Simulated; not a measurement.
# Single-point calculation, with input and output: PrPd₂Si₂

System: PrPd₂Si₂ (5 atoms in the cell).
Method: DFT PBE, scalar-relativistic, plane waves, PAW, no spin polarisation.

The structure derives from an entry of the Crystallography Open Database. Figures and captions count atoms from 1; the log counts them from 0 in places.

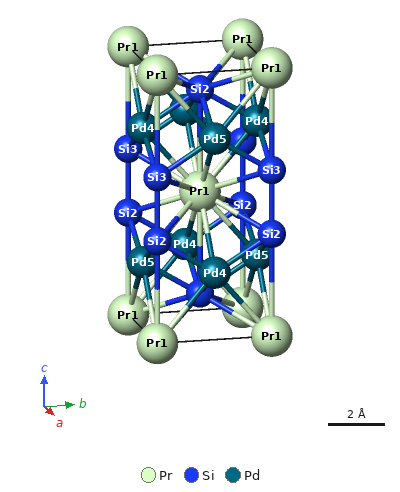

Figure 1. The input geometry (ball-and-stick view of the cell 2 times as large as that of the calculation, set on its symmetry axes, seen slightly off an axis; atoms are numbered from 1 in the order of the input).

**Input**
```yaml
crystal:
  lattice:
    - [-2.1207185619, 2.1207185619, 4.9748400947]
    - [2.1207185619, -2.1207185619, 4.9748400947]
    - [2.1207185619, 2.1207185619, -4.9748400947]
  atoms:
    - { symbol: Pr, position: [0.0, 0.0, 0.0] }
    - { symbol: Si, position: [0.3808816079, 0.3808816079, 0.0] }
    - { symbol: Si, position: [0.6191183921, 0.6191183921, 0.0] }
    - { symbol: Pd, position: [0.75, 0.25, 0.5] }
    - { symbol: Pd, position: [0.25, 0.75, 0.5] }
basis:
  ecutwfc: 420
  ecutrho_ratio: 4
kpoints:
  mp_grid: { grid: [14, 14, 14] }
hamiltonian:
  xc: pbe
scf:
  occupations: { method: gaussian, width: 0.05 }
output:
  forces: true
  stress: true
  eigenvalues: true
```

Hardware: 4 threads of Arm Neoverse V2, 24 GiB of memory available, shared host.

Command:
```bash
dft run input.yaml --threads 4 --pin off --max-ram 10240MiB --backend cpu --events-out ev --progress --plain --runs-dir out
```

**Output**
```
band count auto-derived: 38 (N_el = 57.0; filled up to band 29; 35 by the electrons, moments and atoms)
Engine: dft, aarch64-unknown-linux-gnu
Pseudopotentials: kind: paw
Pseudopotential: Pr, paw, valence charge 13, recommended cutoff 420 eV (normal), Pr.paw
Pseudopotential: Si, paw, valence charge 4, recommended cutoff 420 eV (normal), Si.paw
Pseudopotential: Pd, paw, valence charge 18, recommended cutoff 420 eV (normal), Pd.paw
Functional definition: PBE
  parameter kappa = 0.804
  parameter beta = 0.06672455060314922
  exchange = pbe_x(kappa = kappa, mu = beta*pi^2/3)
  correlation = pbe_c(beta = beta)
Crystal: 5 atoms, lattice volume = 89.496 Å³
Basis set: ecut = 420 eV, 1729 PW (Γ), exchange–correlation on 80×80×80 points (8 copies of the dense FFT grid, shifted against one another)
Bands: 38, of which v1, the nominal top of the filled ones, is band 29 counted from 1 (28 counted from 0)
Symmetry: 16 space group operations
Space group: I4/mmm (ITA 139), of the structure as read, at distance tolerance 4.5e-5 Å
k-points: 244 of 2744
Non-local potential: Pr, projectors of the file, l = 0: 3, l = 1: 2, l = 2: 2, l = 3: 3
Non-local potential: Si, projectors of the file, l = 0: 2, l = 1: 2, l = 2: 2
Non-local potential: Pd, projectors of the file, l = 0: 2, l = 1: 2, l = 2: 2, l = 3: 1
PAW form: soft (Blöchl's): semilocal exchange-correlation on the pseudo side does not see the compensation charge
PAW one-centre angular grid: Pr, 590 points (default); XC on 64 Gauss nodes
PAW one-centre angular grid: Si, 110 points (default); XC on 64 Gauss nodes
PAW one-centre angular grid: Pd, 590 points (default); XC on 64 Gauss nodes
Initial density: superposition of atomic densities (neutral atoms: chi_scale 0, normalization atom), corrected by the library's trained network
Initial wavefunctions: pseudopotential atomic-orbital guess
Functional: x = pbe(κ = 0.804, μ = 0.2195149727645171), c = pbe(β = 0.06672455060314922)
SCF iter   1: F=—  HF=-22155.748846 eV  |F-HF|=—  |Δ(HF+E_count)|=         —  Δρ=2.53e-2  dr2=7.12e-1  ethr=1.77e-3  ⟨swp⟩=6.0  Hψ=37807  notcnv=0
preconditioner: auto → Kerker (q_TF=auto, 2.531 Å⁻¹)  [metal: Δε(μ)=0.003 eV  Ē_g=6.804 eV  σ=0.050 eV  W_gap=0.03  n_scr=32 (ndim 8)  ℏωp=24.5 eV  f_vac=0.000  D(μ)=11.25/eV (n_scr^D=162)]
SCF iter   2: F=—  HF=-22155.742298 eV  |F-HF|=—  |Δ(HF+E_count)|=   6.55e-3  Δρ=1.39e-2  dr2=1.83e-1  ethr=1.25e-3  ⟨swp⟩=2.0  Hψ=12300  notcnv=0
SCF iter   3: F=—  HF=-22155.802939 eV  |F-HF|=—  |Δ(HF+E_count)|=   6.06e-2  Δρ=2.48e-2  dr2=2.10e-1  ethr=3.20e-4  ⟨swp⟩=2.0  Hψ=10602  notcnv=0  defer=74
SCF iter   4: F=—  HF=-22155.745396 eV  |F-HF|=—  |Δ(HF+E_count)|=   5.75e-2  Δρ=2.72e-3  dr2=2.62e-3  ethr=3.20e-4  ⟨swp⟩=2.0  Hψ=10462  notcnv=0  defer=74
SCF iter   5: F=—  HF=-22155.747543 eV  |F-HF|=—  |Δ(HF+E_count)|=   2.15e-3  Δρ=2.01e-3  dr2=1.83e-3  ethr=4.60e-6  ⟨swp⟩=1.3  Hψ=9169  notcnv=0  defer=93
SCF iter   6: F=—  HF=-22155.748459 eV  |F-HF|=—  |Δ(HF+E_count)|=   9.16e-4  Δρ=7.38e-4  dr2=2.99e-4  ethr=3.21e-6  ⟨swp⟩=2.0  Hψ=10476  notcnv=0  defer=93
SCF iter   7: F=—  HF=-22155.748490 eV  |F-HF|=—  |Δ(HF+E_count)|=   3.10e-5  Δρ=1.67e-4  dr2=1.12e-5  ethr=5.25e-7  ⟨swp⟩=2.3  Hψ=12794  notcnv=0  defer=93
SCF iter   8: F=—  HF=-22155.748488 eV  |F-HF|=—  |Δ(HF+E_count)|=   1.06e-6  Δρ=1.21e-4  dr2=1.31e-5  ethr=1.96e-8  ⟨swp⟩=2.0  Hψ=14343  notcnv=0  defer=160
SCF iter   9: F=—  HF=-22155.748489 eV  |F-HF|=—  |Δ(HF+E_count)|=   9.35e-7  Δρ=2.40e-5  dr2=1.49e-7  ethr=1.96e-8  ⟨swp⟩=1.0  Hψ=9082  notcnv=0  defer=160
SCF iter  10: F=—  HF=-22155.748489 eV  |F-HF|=—  |Δ(HF+E_count)|=   7.37e-8  Δρ=1.77e-5  dr2=2.02e-7  ethr=1.75e-10  ⟨swp⟩=7.0  Hψ=34729  notcnv=0
SCF iter  11: F=-22155.748489 eV  HF=-22155.748489 eV  |F-HF|=2.19e-9  |Δ(HF+E_count)|=   3.61e-8  Δρ=1.38e-6  dr2=2.54e-9  ethr=1.75e-10  ⟨swp⟩=2.6  Hψ=25236  notcnv=0
the search or the solves at the SCF's close seem to have found levels that the self-consistency loop had missed (the run counts 1). By its estimate they hold under 1e-12 electrons; where the run keeps them, the occupations were computed again with them
SCF 1 converged in 11 iterations: F = -22155.748489 eV  dr2 = 2.54e-9
  greatest PAW one-centre occupation: 0.999 electrons in one spin orbital (limit 2), on the Pd atom at site 4 (counted from 0), in its partial waves of l = 0
```

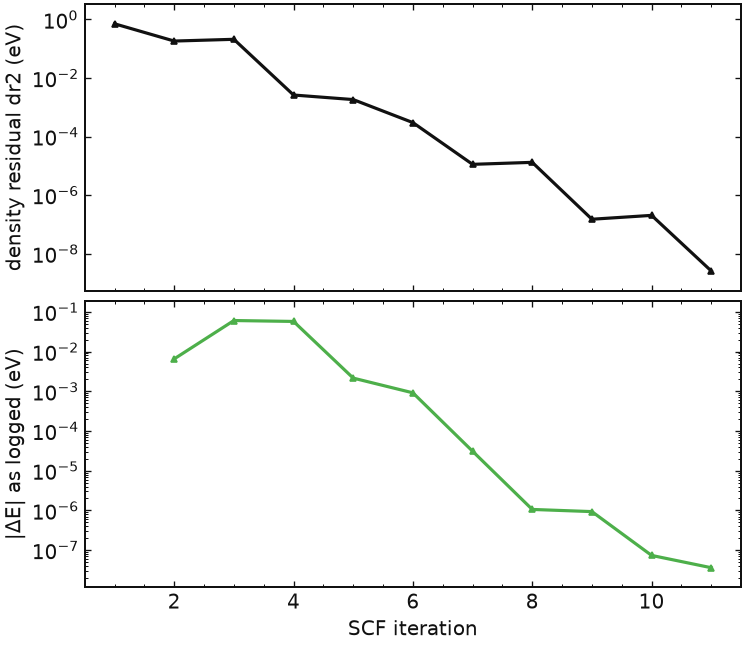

Figure 2. Convergence of the self-consistent field: density residual dr2 and size of the energy change against the SCF iteration. The residual falls almost steadily, with no more than small rises.

```
SCF converged after 11 iterations
Free energy (F): -22155.748489 eV
Harris-Foulkes:  -22155.748489 eV  (|F-HF|=2.19e-9)
Internal energy: -22155.732325 eV  (E = F + TS)
E sigma→0 (E₀):  -22155.740407 eV
Entropy (-TS):   -0.016165 eV (-3.233 meV/atom)
Fermi energy:    14.554391 eV
--- Per-component energies (eV) ---
  E_band       = -413.908004
  E_kinetic    = 1459.096627
  E_local      = -5931.623327  (includes V_loc(G=0)·N_el)
  E_nonlocal   = 535.570586
  E_hartree    = 2475.559883
  E_xc         = -677.077380
  E_vxc        = -769.738436  (∫ρ·V_xc dr)
  E_paw        = -14163.700375  (= ΣΔE_a)
  E_vpaw       = -658.334785  (= ΣTr[D̂ρ^β])
  E_aug_tail   = 0.000428  (compensation charges beyond the density's cutoff)
  E_ewald      = -5853.558768
  E_smearing   = -0.016165  (= −TS)
  E_closure    = -0.000000  (closes the sum)
  Σ components = -22155.748489   (vs F -22155.748489, Δ=0.00e0)
--- Forces (eV/Å), atoms counted from 1 ---
  atom   1  Pr     0.00000000     0.00000000     0.00000000
  atom   2  Si     0.00000000    -0.00000000     0.11947137
  atom   3  Si     0.00000000     0.00000000    -0.11947137
  atom   4  Pd    -0.00000000    -0.00000000     0.00000000
  atom   5  Pd     0.00000000    -0.00000000     0.00000000
  max |Σ_I F_I| component: 2.78e-17 eV/Å
--- Stress (GPa, compression-positive) ---
       -2.580104      -0.000000      -0.000000
       -0.000000      -2.580104       0.000000
       -0.000000       0.000000      -1.404308
  P = ⅓ Tr σ = -2.1882 GPa (-21.882 kbar)
--- Band table (eV; the first three rows and the last of 244) ---
  k-point 0: bands = ["-70.3488", "-70.3378", "-36.1116", "-36.1116", "-36.0893", "-36.0730", "-36.0330", "-36.0330", "-21.1742", "-3.2647", "-3.1337", "-3.1337", "4.3151", "7.1963", "8.6509", "9.9419", "9.9520", "9.9520", "11.4679", "11.4679", "11.7313", "12.0483", "12.2586", "12.3329", "13.2062", "13.4086", "13.4086", "14.1731", "14.3268", "14.3268", "14.6564", "14.7237", "14.7713", "14.7909", "14.7909", "16.6286", "16.6286", "17.4258"]
  k-point 1: bands = ["-70.3486", "-70.3380", "-36.1121", "-36.1074", "-36.0889", "-36.0734", "-36.0374", "-36.0326", "-21.1733", "-3.2628", "-3.1485", "-3.1424", "4.4051", "7.2179", "8.7315", "9.7994", "10.0035", "10.0640", "11.2459", "11.4432", "11.6962", "12.1921", "12.2058", "12.2983", "12.6745", "13.5073", "13.7379", "14.0449", "14.3181", "14.4250", "14.6704", "14.7306", "14.7849", "14.7867", "14.7926", "15.9453", "16.8166", "17.8596"]
  k-point 2: bands = ["-70.3478", "-70.3388", "-36.1134", "-36.0955", "-36.0878", "-36.0745", "-36.0496", "-36.0316", "-21.1705", "-3.2575", "-3.1867", "-3.1668", "4.6498", "7.2777", "8.9294", "9.6119", "10.1526", "10.2175", "10.9198", "11.2584", "11.6325", "12.0175", "12.0606", "12.1780", "12.3566", "13.7335", "13.8889", "13.9421", "14.2991", "14.5157", "14.6959", "14.7366", "14.7676", "14.7896", "14.8459", "15.2547", "17.3300", "18.1033"]
  k-point 243: bands = ["-70.3488", "-70.3378", "-36.1116", "-36.1116", "-36.0895", "-36.0729", "-36.0330", "-36.0330", "-21.1726", "-3.3214", "-3.1289", "-3.1289", "5.2032", "6.0356", "9.0117", "9.8186", "9.8186", "9.9704", "10.6904", "11.1237", "11.2170", "11.2170", "12.2615", "13.2061", "13.6161", "13.6161", "14.5191", "14.5823", "14.5823", "14.6762", "14.8182", "14.9672", "15.0820", "15.0820", "15.3068", "17.0885", "17.9644", "17.9644"]
```

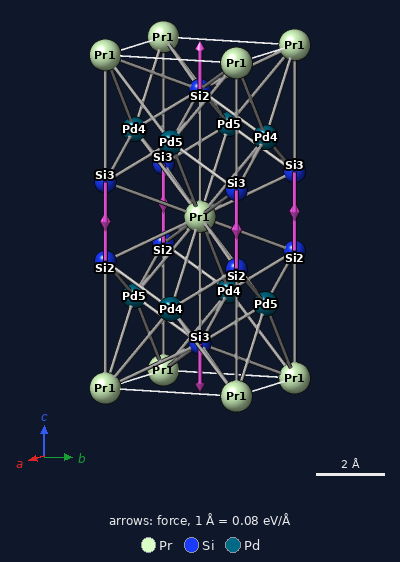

Figure 3. Forces on the atoms as pink arrows (ball-and-stick view of the cell 2 times as large as that of the calculation, set on its symmetry axes, seen slightly off an axis; atoms are numbered from 1 in the order of the input). The largest act on Si2, Si3 (0.12 eV/Å). The geometry is not a stationary point of this energy.

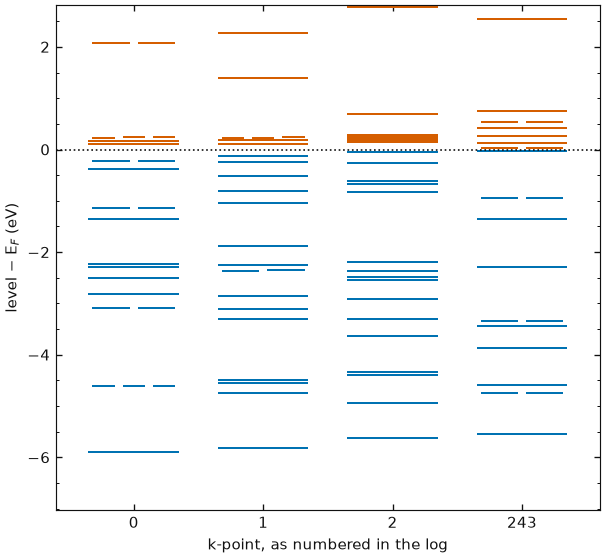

Figure 4. Kohn–Sham levels near the Fermi level (dotted) at the few k-points that the log prints; levels within 0.02 eV of each other stand side by side. The system is metallic on the full mesh.

**Summary**

```json
{"quantity": "outcome", "value": "converged"}
{"quantity": "space group (tolerance 0.01 Å)", "value": "I4/mmm (139)"}
{"quantity": "electrons treated", "value": "57"}
{"quantity": "free energy", "value": "−22155.7485 eV"}
{"quantity": "Fermi energy", "value": "14.554 eV"}
{"quantity": "gap on the k-point mesh", "value": "none (metallic)"}
{"quantity": "pressure", "value": "−2.19 GPa"}
{"quantity": "largest force (length of the vector)", "value": "0.119 eV/Å"}
{"quantity": "wall time", "value": "16 s (CPU time 64 s)"}
{"quantity": "peak memory", "value": "0.86 GiB"}
```

The f shell of Pr is treated without spin polarisation, U or localised f states, so volume, moduli and energies can differ much from those of the real material.
